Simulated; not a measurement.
# Al2O3 (R-3c): H_i (bond centre, by O), q = −1, part 2 of 2

How does the lattice of Al2O3 (R-3c) respond to H_i (bond centre, by O) at charge −1, and which states lie at the filling edge? The model is a cell of 80 host atoms with 1 H put in.

Plane-wave PAW DFT, PBE; relaxation and single points of a defect supercell at fixed charge in a uniform background.

So far: Starting point; Relaxation, PBE.

## (2) Relaxation, PBE (continued)

Level of this step: plane-wave PAW DFT, PBE; relaxation of all atoms of a defect supercell at fixed charge in a uniform background; PAW set soft_1.

Relaxation path:

```
step  energy less that of the first step (eV)  largest force component (eV/Å)
   1                                   0.0000                         29.1605
   2                                  -5.6628                         15.5992
   3                                  -9.8115                          4.3920
   4                                 -11.0968                          3.3027
   5                                 -11.8373                          3.1278
   6                                 -12.6040                          3.0640
   7                                 -13.0259                          0.7994
   8                                 -13.3655                          0.8477
   9                                 -13.5849                          0.8263
  10                                 -13.7967                          0.9229
  11                                 -14.0923                          1.0816
  12                                 -14.4094                          0.6444
  13                                 -14.5328                          0.1130
  14                                 -14.5351                          0.0160
  15                                 -14.5352                          0.0022
```

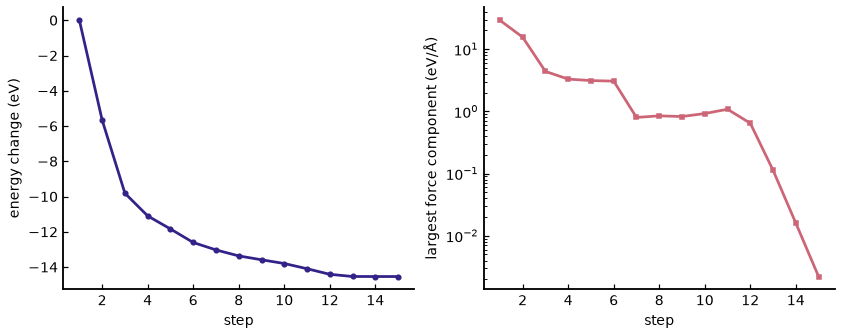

Energy and largest force along the relaxation.

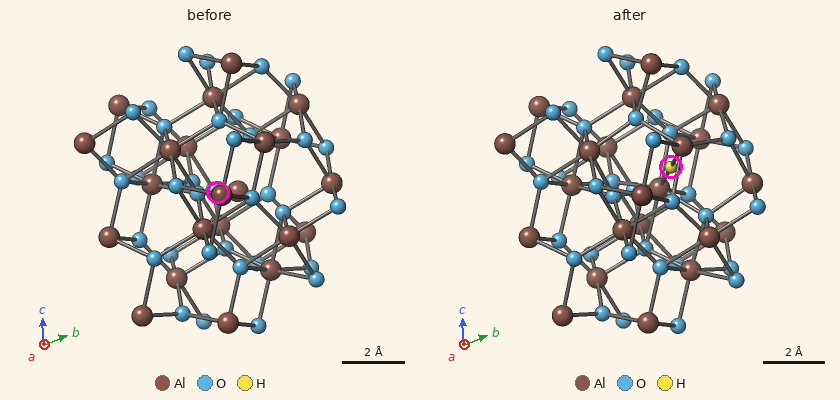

Before and after: the atoms that start within 5 Å of the centre. H81, which moves most, is ringed if it is among them. H lies hidden behind other atoms in this view.

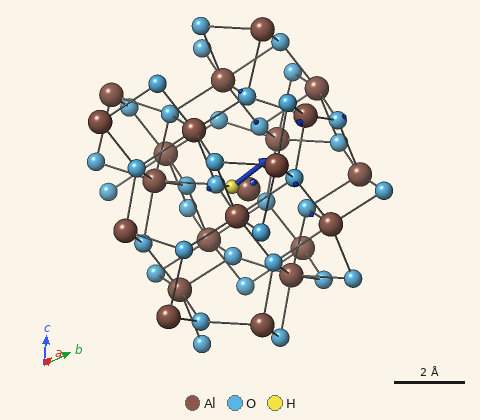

Displacements in the relaxation from the typed sites near the centre, scaled, the mean shift taken out; the longest in the cell stands for 1.71 Å.

The atoms that moved most (Å, from the sites as typed, ahead of the random displacement, the mean shift of all atoms taken out):

```csv
atom,dx,dy,dz,length
H81,-0.824,0.056,1.499,1.711
Al73,0.010,-0.001,-0.290,0.290
Al2,0.010,-0.001,0.252,0.253
O49,0.154,0.008,-0.070,0.169
O20,-0.054,-0.129,-0.070,0.157
O26,-0.069,0.119,-0.070,0.155
O57,0.089,-0.121,0.032,0.154
O65,0.075,0.128,0.032,0.152
```

The largest force component ends at 0.0022 eV/Å, within the tolerance of 0.01 eV/Å. The energy fell by 14.54 eV, counted from the randomly displaced start.

Neighbours of H81 at the end:

```
atom  distance (Å)
Al73         1.670
 Al2         1.670
 O38         2.145
 O26         2.145
 O65         2.145
 O20         2.145
 O57         2.146
 O49         2.146
```

## (3) Levels and charges at this geometry

This run also reports how far each state near the gap is spread.

Contents of qm1.point/input.yaml:

```yaml
crystal:
  checkpoint: "../qm1.relax_smeared.run"
  host: checkpoint
total_charge: -1
basis:
  ecutwfc: 420
  xc_grid: 2
hamiltonian:
  xc: pbe
  pseudopotentials: { kind: paw, paw: { folder: soft_1 } }
kpoints:
  mp_grid: { grid: [1, 1, 1] }
scf:
  occupations: { method: fermi_dirac, width: 0.01 }
  max_iter: 80
output:
  forces: true
  eigenvalues: true
  charged_corrections:
    epsilon: [3.29, 3.29, 3.26]
    static_epsilon: [9.66, 9.66, 11.75]
    defect_position: [0.525524, 0.35206, 0.448988]
  eigenstates: { localisation: true }
  populations: true
  band_densities: [{ bands: [v1, v1] }, { bands: [c1, c1] }]
  write_density: true
  write_potential: true
  volumetric_format: npy
  elf: true
checkpoint:
  read: "../qm1.relax_smeared.run"
  write: "../qm1.point.run"
  compress: false
  write_wavefunctions: false
  write_every: 100000
```

The run is started by

```
dft run input.yaml --threads 4 --pin off --max-ram 7536MiB --backend cpu --events-out ev --progress --plain --runs-dir out
```

Numbers of over 12 decimals in the logs are rounded to 6 here.

Log:

```text
[...]
crystal.checkpoint: the structure is that of <dir>, a `relax` run, at its step 15: its result, under pbe at a charge of -1 e; 81 atoms read, 0 with a starting moment; crystal.structure_sha256 for this input is
[...]
Crystal: 81 atoms, lattice volume = 700.532 Å³
Basis set: ecut = 420 eV, 13721 PW (Γ), exchange–correlation on 144×144×144 points (8 copies of the dense FFT grid, shifted against one another)
Bands: 274, of which v1, the nominal top of the filled ones, is band 193 counted from 1 (192 counted from 0)
Symmetry: 1 space group operations
[...]
k-points: 1
[...]
SCF iter   1: F=—  HF=-44558.364460 eV  |F-HF|=—  |Δ(HF+E_count)|=         —  Δρ=1.04e-6  dr2=6.63e-9  ethr=5.40e-12  ⟨swp⟩=5.0  Hψ=650  notcnv=0
[...]
SCF iter   2: F=-44558.364460 eV  HF=-44558.364460 eV  |F-HF|=2.69e-10  |Δ(HF+E_count)|=  1.38e-10  Δρ=5.27e-7  dr2=1.99e-9  ethr=1.72e-12  ⟨swp⟩=7.0  Hψ=1170  notcnv=0
SCF 1 converged in 2 iterations: F = -44558.364460 eV  dr2 = 1.99e-9
[...]
SCF converged after 2 iterations
Free energy (F): -44558.364460 eV
[...]
Internal energy: -44558.364460 eV  (E = F + TS)
E sigma→0 (E₀):  -44558.364460 eV
Fermi energy:    11.657324 eV
[...]
--- Forces (eV/Å), atoms counted from 1 ---
  atom   1  Al     0.00028987    -0.00104467     0.00005435
  atom   2  Al     0.00010313     0.00007642     0.00108568
  [... 15 atoms left out ...]
  atom  18  O     -0.00066498    -0.00049501    -0.00059067
  [... 1 atom left out ...]
  atom  20  O     -0.00024778     0.00089708     0.00008112
  [... 5 atoms left out ...]
  atom  26  O      0.00023683     0.00032767    -0.00071695
  [... 14 atoms left out ...]
  atom  41  Al    -0.00013136    -0.00020884    -0.00058763
  [... 5 atoms left out ...]
  atom  47  O      0.00017355     0.00007373    -0.00017702
  [... 1 atom left out ...]
  atom  49  O     -0.00142720    -0.00003832    -0.00024589
  [... 3 atoms left out ...]
  atom  53  Al    -0.00044736     0.00093254     0.00133965
  atom  54  Al     0.00004438     0.00040214    -0.00052715
  [... 26 atoms left out ...]
  atom  81  H      0.00110997    -0.00084436    -0.00035395
  max |Σ_I F_I| component: 6.36e-6 eV/Å
[...]
F Makov-Payne    = n/a  (the rows are of the electrons' constant alone; dft place-levels tells what screens the charge)
[...]
--- Band table (eV) ---
[...]
--- Löwdin populations: 81 sites ---
  site symbol       q [e]
     0     Al      1.7446
     1     Al      1.7866
  [... 15 atoms left out ...]
    17      O      6.7960
  [... 1 atom left out ...]
    19      O      6.7958
  [... 5 atoms left out ...]
    25      O      6.7958
  [... 14 atoms left out ...]
    40     Al      1.7298
  [... 5 atoms left out ...]
    46      O      6.7960
  [... 1 atom left out ...]
    48      O      6.7958
  [... 3 atoms left out ...]
    52     Al      1.7348
    53     Al      1.7298
  [... 26 atoms left out ...]
    80      H      1.3211
  spilling = 0.007655 (of n_electrons = 386.000000)
--- Band densities, each state counted as filled ---
  window                                       electrons  max residual (eV)  cut levels
  bands: [v1, v1]                               2.000000            5.9e-10           0
  bands: [c1, c1]                               2.000000             7.6e-6           0
```

The job ended after 3.8 s (4 threads of Arm Neoverse V2, shared host; peak memory 0.88 GiB).

States next to the filling edge at the first k-point, on the run's own zero (eigenstates.tsv). The participation number counts the atoms that a state is spread over, of 81; bands count from 0.

```csv
spin,band,energy (eV),occupation,participation,largest share on,share
both,187,7.158,2.00,27.8,O18,0.08
both,188,7.225,2.00,26.9,O18,0.06
both,189,7.352,2.00,47.2,O47,0.04
both,190,7.352,2.00,47.2,O25,0.04
both,191,7.367,2.00,53.2,O18,0.03
both,192,9.960,2.00,4.1,H81,0.46
both,193,13.354,0.00,79.9,H81,0.01
both,194,15.487,0.00,33.2,Al2,0.09
both,195,15.801,0.00,76.2,O16,0.02
both,196,16.100,0.00,54.8,Al2,0.05
both,197,16.286,0.00,38.1,O20,0.06
```

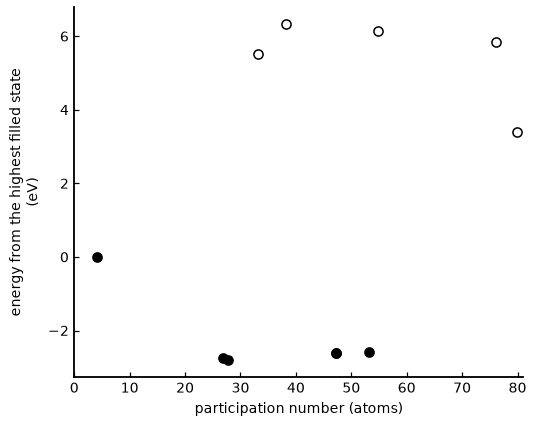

States next to the filling edge at the first k-point: energy against spread. Filled marks are occupied, open marks empty.

Under PBE at the zone centre alone, the highest filled state is spread over 4 of 81 atoms, and the lowest empty one, 3.39 eV above it, is spread over 80 of 81 atoms.

Valence electrons by atom (Löwdin), nearest atoms first, with the excess over far atoms of the same element, which can also hold differences between inequivalent host sites (the log counts sites from 0):

```csv
atom,distance from the centre (Å),electrons,excess
Al2,0.85,1.787,0.052
O49,1.05,6.796,0.001
H81,1.71,1.321,-
O18,2.15,6.796,0.001
O47,2.21,6.796,0.001
Al53,2.28,1.735,0.000
O20,2.36,6.796,0.001
O26,2.37,6.796,0.001
```

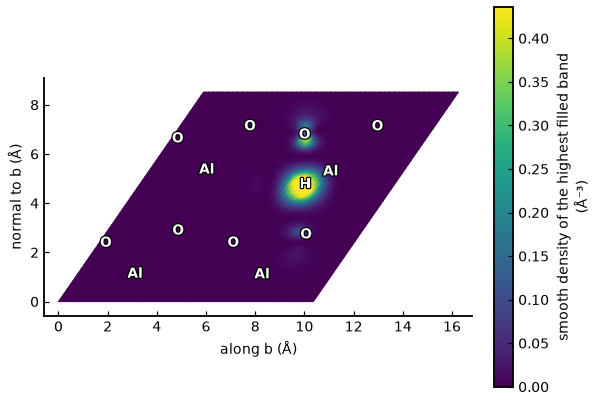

Smooth density of the highest filled band in the bc plane at fractional x = 0.526, through the centre, with atoms of O and Al and H within 0.45 Å of it.

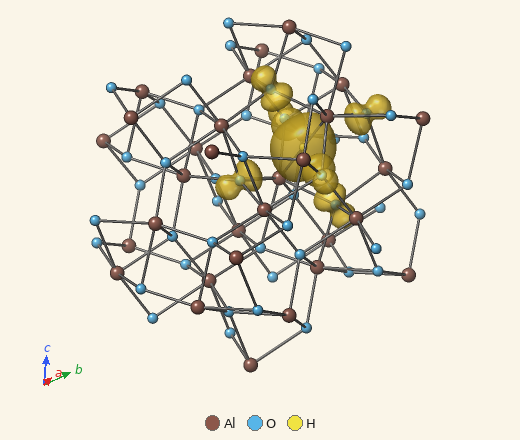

Surface of smooth density of the highest filled band = 0.049 Å⁻³, which holds about 70 % of the integral of its size. Atoms within 5.5 Å of the centre are drawn.

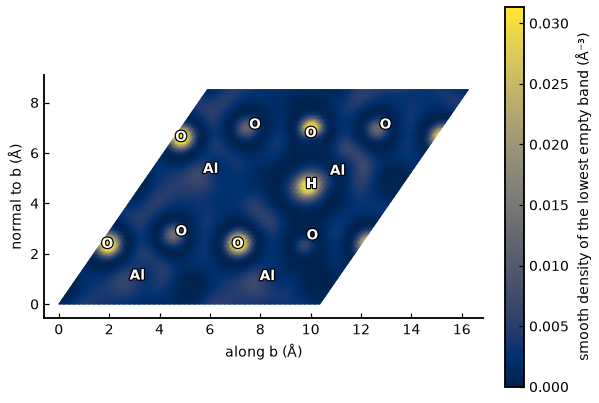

Smooth density of the lowest empty band in the bc plane at fractional x = 0.526, through the centre, with atoms of O and Al and H within 0.45 Å of it.

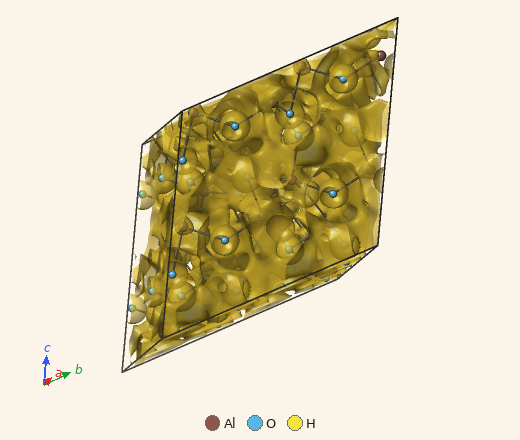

Surface of smooth density of the lowest empty band = 0.0029 Å⁻³, which holds about 70 % of the integral of its size. H lies hidden behind other atoms in this view.

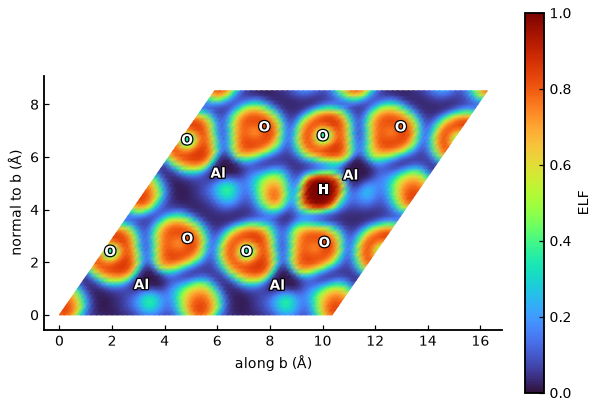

ELF in the bc plane at fractional x = 0.526, through the centre, with atoms of O and Al and H within 0.45 Å of it. It is the smooth field of the valence electrons, not physical close to the nuclei.

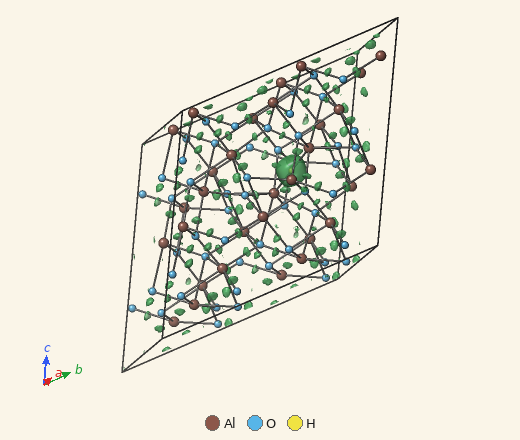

Surface of ELF = 0.85. H lies hidden behind other atoms in this view.

From the caveats of place-levels on the PBE run of this state at the zone centre alone, each cut to its opening words:

- charge −1: its only k-point is the zone centre, where a defect's energies can be off by tenths of an eV or more
- charge −1: the far atoms show a dipole or second moment of the defect's charge, for which the correction takes or leaves out 0.122 eV: further moments aren't read, and [...]
- charge −1: its displacements don't fall off away from the defect: farther atoms stand 0.025 Å off the host's places

## (4) What came out

- charge: −1
- total moment: none, the run has no spin polarisation
- energy gained in the first finished relaxation of this state as set up: 14.54 eV, from the start as set up
- largest displacement from the places given at the start: 1.71 Å
- neighbours of H81: Al 1.67, Al 1.67, O 2.15, O 2.15, O 2.15, O 2.15, O 2.15, O 2.15 Å
- correction by place-levels, image charge and alignment (PBE): 0.13 eV
- highest filled state at the first k-point: spread over 4 of 81 atoms
- lowest empty state at the first k-point: 3.39 eV above it, spread over 80 of 81 atoms

In words: At charge −1 the cell relaxes by 14.54 eV from its start (a figure that depends in part on that start) in its first finished relaxation; after the last one (PBE) atoms stand up to 1.71 Å from the places given at the start; at the first k-point the highest filled state is spread over 4 of 81 atoms and the lowest empty one lies 3.39 eV above it. place-levels (PBE) holds charge −1 at 0 μB, and puts (+1/−1) at 4.16 eV above the valence top, with a gap of 5.85 eV. The energy fell by 14.535 eV from the randomly displaced start; against the sites as typed, H81 ends farthest off, by 1.71 Å, once the mean shift is taken out. H81 ends 1.71 Å from where it was put, so the defect's name tells the start alone. Against a neutral run at the same places, place-levels reads the difference in charge as narrow (0.97 Å where it is widest against the cell, wide from 1.37 Å); the carrier so read can be that of either run. Keep in mind: sampling at the zone centre alone can move energies of charged and open-shell states by tenths of an eV or more in cells of this size; PBE makes the gap too small and tends to spread out bound carriers.

[Logs are printed without paths, hosts, clocks, repeated set-up lines and the standing remarks that a program may print on its own settings, such as how far it seeks lower states.]

[Hosts, paths, dates, database ids (printed as entryN), source tags and the programs' standing remarks are cut or masked in the printed files.]

[A defect's name tells the site on which it was built; relaxed atoms can leave that site.]

[For some hosts the program warned that the k-mesh of the response run may be too coarse for force constants and the static dielectric constant; such warnings are not shown here.]
